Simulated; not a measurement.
# Run report: NaCl, single-point calculation

The run: single-point calculation of NaCl (2 atoms in the cell). Method and program: DFT PBE, scalar-relativistic, plane waves, PAW, no spin polarisation.

The structure derives from a Materials Project entry. It belongs to a series of runs on one base structure; here: input drawn at random.

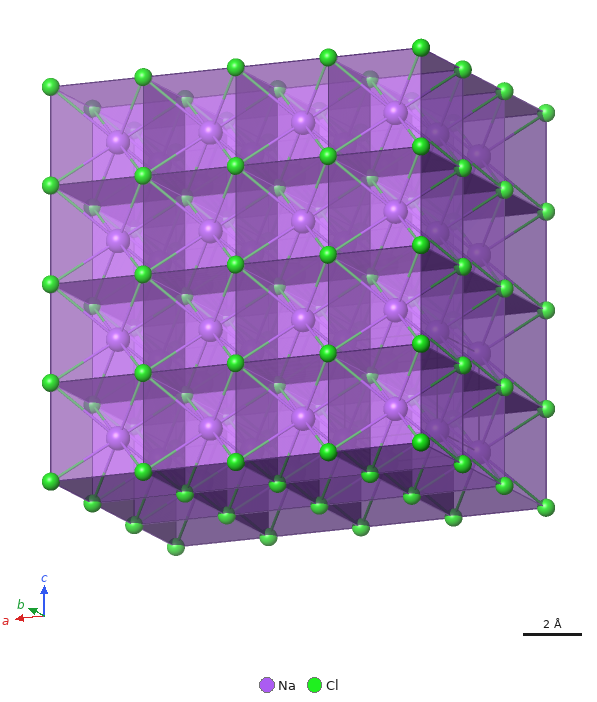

Figure 1. The structure as given in the input (polyhedral view of the cell of the calculation, repeated 3 × 2 × 3, seen at an oblique angle; polyhedra are completed across the faces of the cell).

**Input file**
```yaml
crystal:
  lattice:
    - [3.50219, 0.0, 0.0]
    - [0.0, 3.50219, 0.0]
    - [0.0, 0.0, 3.50219]
  atoms:
    - { symbol: Na, position: [0.0, 0.0, 0.0] }
    - { symbol: Cl, position: [0.5, 0.5, 0.5] }
basis:
  ecutwfc: 420
  ecutrho_ratio: 5
kpoints:
  mp_grid: { grid: [6, 6, 6] }
hamiltonian:
  xc: pbe
scf:
  occupations: { method: gaussian, width: 0.1 }
  mixing: { algorithm: msr1, beta: 0.55 }
  initial_density: { chi_scale: 0, normalization: atom }
  max_iter: 75
output:
  forces: true
  stress: true
  eigenvalues: true
```

Run on 1 thread of an x86-64 CPU, shared host.

Launched with:
```bash
dft run input.yaml --threads 1 --pin off --max-ram 1331MiB --backend cpu --events-out ev --progress --plain --runs-dir out
```

**Log**
```
Engine: dft, x86_64-unknown-linux-gnu
Pseudopotentials: kind: paw
Pseudopotential: Na, paw, valence charge 9, recommended cutoff 420 eV (normal), Na.paw
Pseudopotential: Cl, paw, valence charge 7, recommended cutoff 420 eV (normal), Cl.paw
Functional definition: PBE
  parameter kappa = 0.804
  parameter beta = 0.06672455060314922
  exchange = pbe_x(kappa = kappa, mu = beta*pi^2/3)
  correlation = pbe_c(beta = beta)
Crystal: 2 atoms, lattice volume = 42.956 Å³
Basis set: ecut = 420 eV, 847 PW (Γ), exchange–correlation on 54×54×54 points (8 copies of the dense FFT grid, shifted against one another)
Bands: 12, of which v1, the nominal top of the filled ones, is band 8 counted from 1 (7 counted from 0)
Symmetry: 48 space group operations
Space group: Pm-3m (ITA 221), of the structure as read, at distance tolerance 3.5e-5 Å
k-points: 20 of 216
Non-local potential: Na, projectors of the file, l = 0: 3, l = 1: 2, l = 2: 1
Non-local potential: Cl, projectors of the file, l = 0: 2, l = 1: 2, l = 2: 2
PAW form: soft (Blöchl's): semilocal exchange-correlation on the pseudo side does not see the compensation charge
PAW one-centre angular grid: Na, 110 points (default); XC on 64 Gauss nodes
PAW one-centre angular grid: Cl, 110 points (default); XC on 64 Gauss nodes
Initial density: superposition of atomic densities (neutral atoms: chi_scale 0, normalization atom)
Initial wavefunctions: pseudopotential atomic-orbital guess
Functional: x = pbe(κ = 0.804, μ = 0.2195149727645171), c = pbe(β = 0.06672455060314922)
SCF iter   1: F=—  HF=-2569.512220 eV  |F-HF|=—  |Δ(HF+E_count)|=         —  Δρ=2.90e-2  dr2=8.13e-1  ethr=3.10e-3  ⟨swp⟩=5.2  Hψ=1378  notcnv=0
preconditioner: auto → none  [insulator: Δε(μ)=4.820 eV  Ē_g=20.743 eV  σ=0.100 eV  W_gap=1.00  n_scr=6 (ndim 8)  ℏωp=21.2 eV  f_vac=0.000  D(μ)=0.00/eV (n_scr^D=0)  ε∞_Penn≈2.0]
SCF iter   2: F=—  HF=-2569.255298 eV  |F-HF|=—  |Δ(HF+E_count)|=   2.57e-1  Δρ=1.38e-2  dr2=6.46e-2  ethr=3.10e-3  ⟨swp⟩=2.4  Hψ=563  notcnv=0
SCF iter   3: F=—  HF=-2569.243518 eV  |F-HF|=—  |Δ(HF+E_count)|=   1.18e-2  Δρ=4.42e-3  dr2=8.67e-3  ethr=4.04e-4  ⟨swp⟩=2.1  Hψ=378  notcnv=0
SCF iter   4: F=—  HF=-2569.244852 eV  |F-HF|=—  |Δ(HF+E_count)|=   1.33e-3  Δρ=4.76e-4  dr2=1.27e-4  ethr=5.42e-5  ⟨swp⟩=2.2  Hψ=379  notcnv=0
SCF iter   5: F=—  HF=-2569.244966 eV  |F-HF|=—  |Δ(HF+E_count)|=   1.14e-4  Δρ=9.08e-5  dr2=2.25e-6  ethr=7.94e-7  ⟨swp⟩=2.4  Hψ=342  notcnv=0
SCF iter   6: F=—  HF=-2569.244920 eV  |F-HF|=—  |Δ(HF+E_count)|=   4.51e-5  Δρ=1.51e-5  dr2=8.37e-8  ethr=6.25e-10  ⟨swp⟩=7.0  Hψ=1328  notcnv=0
SCF iter   7: F=-2569.244921 eV  HF=-2569.244921 eV  |F-HF|=1.75e-9  |Δ(HF+E_count)|=   1.20e-7  Δρ=1.57e-6  dr2=7.66e-10  ethr=5.23e-10  ⟨swp⟩=2.0  Hψ=800  notcnv=0
SCF 1 converged in 7 iterations: F = -2569.244921 eV  dr2 = 7.66e-10
  greatest PAW one-centre occupation: 0.999 electrons in one spin orbital (limit 2), on the Na atom at site 0 (counted from 0), in its partial waves of l = 0
SCF converged after 7 iterations
Free energy (F): -2569.244921 eV
Harris-Foulkes:  -2569.244921 eV  (|F-HF|=1.75e-9)
Internal energy: -2569.244921 eV  (E = F + TS)
E sigma→0 (E₀):  -2569.244921 eV
Fermi energy:    4.334546 eV
--- Per-component energies (eV) ---
  E_band       = -229.376299
  E_kinetic    = 282.812708
  E_local      = -1474.429706  (includes V_loc(G=0)·N_el)
  E_nonlocal   = 143.439025
  E_hartree    = 514.455724
  E_xc         = -147.017722
  E_vxc        = -173.309467  (∫ρ·V_xc dr)
  E_paw        = -922.496998  (= ΣΔE_a)
  E_vpaw       = -36.800192  (= ΣTr[D̂ρ^β])
  E_aug_tail   = 0.000021  (compensation charges beyond the density's cutoff)
  E_ewald      = -966.007972
  E_smearing   = -0.000000  (= −TS)
  E_closure    = -0.000000  (closes the sum)
  Σ components = -2569.244921   (vs F -2569.244921, Δ=0.00e0)
--- Forces (eV/Å), atoms counted from 1 ---
  atom   1  Na    -0.00000000     0.00000000    -0.00000000
  atom   2  Cl     0.00000000    -0.00000000     0.00000000
  max |Σ_I F_I| component: 3.78e-31 eV/Å
--- Stress (GPa, compression-positive) ---
        0.109497       0.000000       0.000000
       -0.000000       0.109497      -0.000000
        0.000000      -0.000000       0.109497
  P = ⅓ Tr σ = 0.1095 GPa (1.095 kbar)
--- Band table (eV; the first three rows and the last of 20) ---
  k-point 0: bands = ["-47.8318", "-19.7294", "-19.7294", "-19.7294", "-11.0311", "1.8533", "1.8533", "1.8533", "6.3222", "10.8693", "10.8693", "17.8840"]
  k-point 1: bands = ["-47.8314", "-19.7396", "-19.7285", "-19.7285", "-10.9472", "1.0624", "1.9097", "1.9097", "7.0488", "11.1669", "11.4002", "16.0523"]
  k-point 2: bands = ["-47.8307", "-19.7599", "-19.7267", "-19.7267", "-10.7701", "-0.1091", "2.0270", "2.0270", "8.3316", "11.5894", "11.9965", "14.5987"]
  k-point 19: bands = ["-47.8273", "-19.7559", "-19.7559", "-19.7559", "-10.1384", "0.5000", "0.5000", "0.5000", "9.4353", "9.4353", "9.4353", "14.0141"]
```

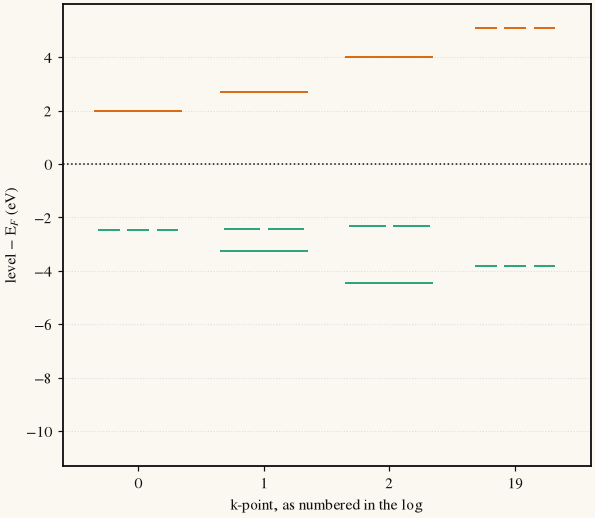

Figure 2. Kohn–Sham levels near the Fermi level (dotted) at the few k-points that the log prints; levels within 0.02 eV of each other stand side by side. Among these points the highest filled and lowest empty levels are 4.30 eV apart; the gap on the full mesh, 3.98 eV, has an edge at a point that isn't printed.

**Summary**

| quantity | value |
| --- | --- |
| outcome | converged |
| space group (tolerance 0.01 Å) | Pm-3m (221) |
| electrons treated | 16 |
| free energy | −2569.2449 eV |
| Fermi energy | 4.335 eV |
| gap on the k-point mesh | 3.98 eV |
| pressure | 0.11 GPa |
| largest force (length of the vector) | under 0.001 eV/Å |
| wall time | 1.8 s |
| peak memory | 0.27 GiB |
